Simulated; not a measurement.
# A sum rule for NaI

NaI in the cubic space group Fm3̄m, with a = 6.473 Å. The program computed the response with PBE, from independent transitions between the bands, on a mesh of 8 × 8 × 8 k-points, with Gaussian lines of 0.17 eV full width.

All transitions between bands add to the electrons' share of the dielectric constant, ε∞, each weighted by the inverse of its energy.

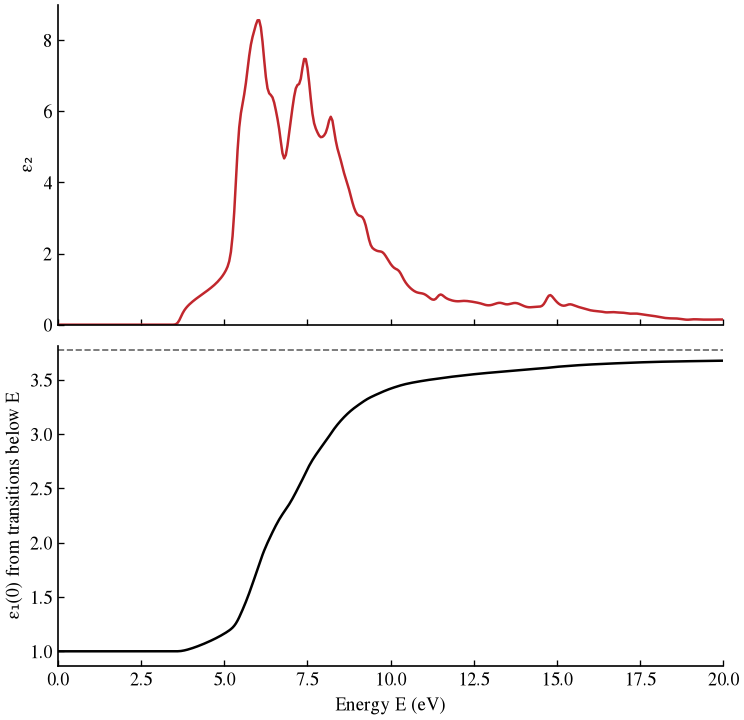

The lower curve adds up the transitions by ε₁(0) = 1 + (2/π) ∫ ε₂(E)/E dE, from zero to the energy on the axis. The dashed line marks where the run's own curve of ε₁ starts, 3.77. Half of what exceeds 1 is reached at 7.0 eV; transitions above 10 eV add 0.36. The integral ends at 3.68, so a small part comes from transitions beyond the plot. Weighted with E instead of 1/E, the same integral counts electrons: up to 20 eV it comes to 7.9 electrons for each NaI.

Local fields, left out here, as a rule lower ε∞. Excitons are missing, so measured absorption is stronger near its onset. Since PBE tends to underestimate gaps, a measured ε∞ is probably lower. Spin–orbit coupling, sizeable for I, isn't included.

The run (SCF and optical response, PBE, NaI, 2 atoms, k-mesh 6×6×6, cutoff 420 eV, dense mesh 8×8×8) took 6.1 s on 4 threads of Arm Neoverse V2, shared host.
